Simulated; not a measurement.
# Single-point calculation of Ga

System: Ga (Cmce, 4 atoms in the cell).
Method: DFT PBE, scalar-relativistic, plane waves, PAW, no spin polarisation.

The structure derives from a Materials Project entry.

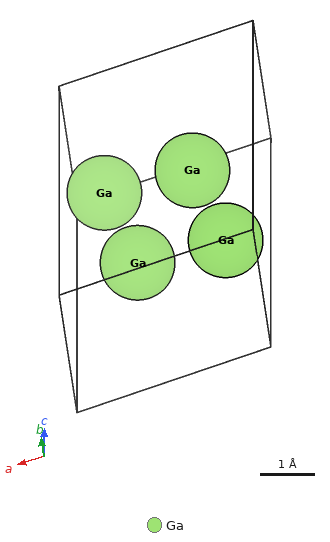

**Figure 1.** The structure as given in the input (spheres-only view of the cell of the calculation, seen at an oblique angle). An atom can appear more than once, as a periodic image.

**Results in brief**

```tsv
quantity	value
outcome	converged
space group (tolerance 0.01 Å)	Cmce (64)
electrons treated	52
free energy	−15132.0948 eV
Fermi energy	9.347 eV
gap on the k-point mesh	none (metallic)
pressure	3.07 GPa
largest force (length of the vector)	0.005 eV/Å
hardware	4 threads of Intel Xeon (Sapphire Rapids), 16 GiB of memory available, shared host
wall time	1.1 s (CPU time 3.7 s)
peak memory	0.47 GiB
```

**Input file**
```yaml
crystal:
  lattice:
    - [2.2160233304, -3.7989918401, 0.0]
    - [2.2160233304, 3.7989918401, 0.0]
    - [0.0, 0.0, 4.55550353]
  atoms:
    - { symbol: Ga, position: [0.65569572, 0.34430428, 0.41540139] }
    - { symbol: Ga, position: [0.84430428, 0.15569572, 0.91540139] }
    - { symbol: Ga, position: [0.34430428, 0.65569572, 0.58459861] }
    - { symbol: Ga, position: [0.15569572, 0.84430428, 0.08459861] }
basis:
  ecutwfc: 420
kpoints:
  mp_grid: { grid: [6, 6, 4] }
hamiltonian:
  xc: pbe
scf:
  occupations: { method: gaussian, width: 0.1 }
output:
  forces: true
  stress: true
  eigenvalues: true
```

Run as:
```bash
dft run input.yaml --threads 4 --pin off --max-ram 8192MiB --backend cpu --events-out ev --progress --plain --runs-dir out
```

**The program's output**
```
Engine: dft, x86_64-unknown-linux-gnu
Pseudopotentials: kind: paw
Pseudopotential: Ga, paw, valence charge 13, recommended cutoff 420 eV (normal), Ga.paw
Functional definition: PBE
  parameter kappa = 0.804
  parameter beta = 0.06672455060314922
  exchange = pbe_x(kappa = kappa, mu = beta*pi^2/3)
  correlation = pbe_c(beta = beta)
Crystal: 4 atoms, lattice volume = 76.702 Å³
Basis set: ecut = 420 eV, 1509 PW (Γ), exchange–correlation on 60×60×64 points (8 copies of the dense FFT grid, shifted against one another)
Bands: 32, of which v1, the nominal top of the filled ones, is band 26 counted from 1 (25 counted from 0)
Symmetry: 8 space group operations
Space group: Cmce (ITA 64), of the structure as read, at distance tolerance 4.2e-5 Å
k-points: 39 of 144
Non-local potential: Ga, projectors of the file, l = 0: 2, l = 1: 2, l = 2: 3, l = 3: 1
PAW form: soft (Blöchl's): semilocal exchange-correlation on the pseudo side does not see the compensation charge
PAW one-centre angular grid: Ga, 590 points (default); XC on 64 Gauss nodes
Initial density: superposition of atomic densities (neutral atoms: chi_scale 0, normalization atom), corrected by the library's trained network
Initial wavefunctions: pseudopotential atomic-orbital guess
Functional: x = pbe(κ = 0.804, μ = 0.2195149727645171), c = pbe(β = 0.06672455060314922)
SCF iter   1: F=—  HF=-15132.097417 eV  |F-HF|=—  |Δ(HF+E_count)|=         —  Δρ=1.56e-3  dr2=1.84e-3  ethr=1.77e-3  ⟨swp⟩=5.6  Hψ=4748  notcnv=0
preconditioner: auto → Kerker (q_TF=auto, 2.557 Å⁻¹)  [metal: Δε(μ)=0.043 eV  Ē_g=16.236 eV  σ=0.100 eV  W_gap=0.24  n_scr=20 (ndim 8)  ℏωp=30.6 eV  f_vac=0.005  D(μ)=0.61/eV (n_scr^D=0)]
SCF iter   2: F=—  HF=-15132.095016 eV  |F-HF|=—  |Δ(HF+E_count)|=   2.40e-3  Δρ=9.98e-4  dr2=8.50e-4  ethr=3.55e-6  ⟨swp⟩=2.0  Hψ=2376  notcnv=0
SCF iter   3: F=—  HF=-15132.094841 eV  |F-HF|=—  |Δ(HF+E_count)|=   1.75e-4  Δρ=5.67e-4  dr2=3.62e-4  ethr=1.63e-6  ⟨swp⟩=2.0  Hψ=1976  notcnv=0
SCF iter   4: F=—  HF=-15132.094842 eV  |F-HF|=—  |Δ(HF+E_count)|=   9.70e-7  Δρ=3.27e-4  dr2=1.00e-4  ethr=6.97e-7  ⟨swp⟩=2.0  Hψ=1317  notcnv=0
SCF iter   5: F=—  HF=-15132.094837 eV  |F-HF|=—  |Δ(HF+E_count)|=   4.55e-6  Δρ=1.98e-4  dr2=1.86e-5  ethr=1.93e-7  ⟨swp⟩=2.0  Hψ=1418  notcnv=0
SCF iter   6: F=—  HF=-15132.094825 eV  |F-HF|=—  |Δ(HF+E_count)|=   1.23e-5  Δρ=1.83e-5  dr2=4.09e-7  ethr=3.59e-8  ⟨swp⟩=2.0  Hψ=2196  notcnv=0
SCF iter   7: F=—  HF=-15132.094825 eV  |F-HF|=—  |Δ(HF+E_count)|=   1.20e-7  Δρ=1.95e-5  dr2=1.44e-7  ethr=1.92e-10  ⟨swp⟩=7.6  Hψ=5822  notcnv=0
SCF iter   8: F=-15132.094825 eV  HF=-15132.094825 eV  |F-HF|=5.93e-8  |Δ(HF+E_count)|=   3.56e-8  Δρ=9.22e-6  dr2=3.43e-8  ethr=1.92e-10  ⟨swp⟩=4.0  Hψ=4357  notcnv=0
SCF 1 converged in 8 iterations: F = -15132.094825 eV  dr2 = 3.43e-8
  greatest PAW one-centre occupation: 0.994 electrons in one spin orbital (limit 2), on the Ga atom at site 2 (counted from 0), in its partial waves of l = 2
SCF converged after 8 iterations
Free energy (F): -15132.094825 eV
Harris-Foulkes:  -15132.094825 eV  (|F-HF|=5.93e-8)
Internal energy: -15132.091807 eV  (E = F + TS)
E sigma→0 (E₀):  -15132.093316 eV
Entropy (-TS):   -0.003018 eV (-0.754 meV/atom)
Fermi energy:    9.346540 eV
--- Per-component energies (eV) ---
  E_band       = -166.537183
  E_kinetic    = 462.331188
  E_local      = -7537.544273  (includes V_loc(G=0)·N_el)
  E_nonlocal   = 1690.708865
  E_hartree    = 3540.040694
  E_xc         = -278.084921
  E_vxc        = -233.818035  (∫ρ·V_xc dr)
  E_paw        = -7945.575722  (= ΣΔE_a)
  E_vpaw       = -1628.317662  (= ΣTr[D̂ρ^β])
  E_aug_tail   = -0.000440  (compensation charges beyond the density's cutoff)
  E_ewald      = -5063.967199
  E_smearing   = -0.003018  (= −TS)
  E_closure    = -0.000000  (closes the sum)
  Σ components = -15132.094825   (vs F -15132.094825, Δ=0.00e0)
--- Forces (eV/Å), atoms counted from 1 ---
  atom   1  Ga     0.00000000    -0.00185714     0.00447998
  atom   2  Ga     0.00000000     0.00185714     0.00447998
  atom   3  Ga     0.00000000     0.00185714    -0.00447998
  atom   4  Ga     0.00000000    -0.00185714    -0.00447998
  max |Σ_I F_I| component: 0.00e0 eV/Å
--- Stress (GPa, compression-positive) ---
        3.775171       0.000000       0.000000
        0.000000       3.058154       0.000000
        0.000000       0.000000       2.364140
  P = ⅓ Tr σ = 3.0658 GPa (30.658 kbar)
--- Band table (eV; the first three rows and the last of 39) ---
  k-point 0: bands = ["-5.8406", "-5.8250", "-5.7864", "-5.7755", "-5.7676", "-5.7340", "-5.6696", "-5.6155", "-5.5828", "-5.5672", "-5.5569", "-5.5560", "-5.5346", "-5.5103", "-5.4679", "-5.4215", "-5.3737", "-5.3607", "-5.3205", "-5.2539", "-1.8698", "4.9497", "5.3764", "7.6683", "7.8929", "8.5810", "10.3274", "10.3614", "10.4919", "14.5798", "14.7172", "15.9628"]
  k-point 1: bands = ["-5.8339", "-5.8081", "-5.7975", "-5.7874", "-5.7624", "-5.7292", "-5.6803", "-5.6482", "-5.6219", "-5.6033", "-5.5226", "-5.5202", "-5.5026", "-5.5001", "-5.4755", "-5.3886", "-5.3684", "-5.3594", "-5.3283", "-5.2765", "-1.4116", "2.2015", "8.1261", "8.2065", "8.2990", "8.8878", "10.0955", "10.4528", "11.1304", "12.9213", "13.1840", "13.6612"]
  k-point 2: bands = ["-5.8120", "-5.8120", "-5.7877", "-5.7877", "-5.7423", "-5.7423", "-5.7166", "-5.7166", "-5.5802", "-5.5802", "-5.5567", "-5.5567", "-5.4898", "-5.4898", "-5.3774", "-5.3774", "-5.3472", "-5.3472", "-5.3447", "-5.3447", "-0.0397", "-0.0397", "9.3615", "9.3615", "9.3931", "9.3931", "9.4904", "9.4904", "11.3528", "11.3528", "13.3668", "13.3668"]
  k-point 38: bands = ["-5.8553", "-5.8553", "-5.7743", "-5.7743", "-5.7565", "-5.7565", "-5.7149", "-5.7149", "-5.5809", "-5.5809", "-5.5055", "-5.5055", "-5.4488", "-5.4488", "-5.4482", "-5.4482", "-5.3531", "-5.3531", "-5.3147", "-5.3147", "1.6279", "1.6279", "3.9060", "3.9060", "8.0848", "8.0848", "8.5677", "8.5677", "15.7997", "15.7997", "17.4272", "17.4272"]
```
